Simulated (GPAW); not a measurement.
# X-ray absorption near the Ag L₃ edge of CdAg

CdAg (space group Pm3̄m, No. 221); a = 3.330 Å. Nearest to the absorbing atom are eight Cd at 2.88 Å and six Ag at 3.33 Å. The Ag L₃ edge was computed with LDA in GPAW, from dipole transitions into the empty bands. One of the 8 atoms of the repeated cell carries a core hole, and the excited electron sits in the lowest empty state. The lines are broadened by a Gaussian of 2.4 eV full width that widens to 3.5 eV at 25 eV.

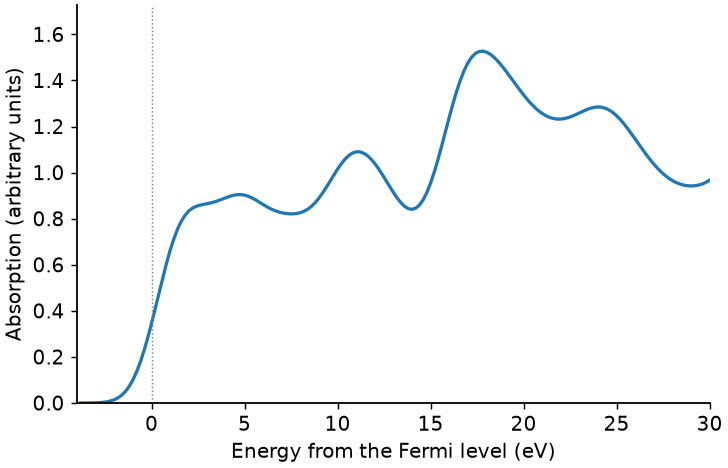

## Questions

1. Which states does this edge probe?
2. At what energy does the curve first reach half of its greatest height?

## Answers

1. An L₃ edge shows transitions from the 2p level into empty d and, weakly, s states on the absorbing atom.
2. At about 1.5 eV.

The L₂ edge, which follows at higher energy, isn't included. The holes repeat every 5.8 Å, close enough that they may still act on each other.

Measured cost of the runs behind these results (GPAW, LDA, CdAg, cutoff 500 eV), all on 4 MPI ranks of Arm Neoverse V2, shared host:

| run | atoms | k-mesh | spectrum's k-mesh | empty bands | core hole | wall time |
| --- | --- | --- | --- | --- | --- | --- |
| SCF | 2 | 7×7×7 | – | – | – | 5.2 s |
| core-level spectrum | 8 | 5×5×5 | 7×7×7 | 91 | XCH | 84 s |
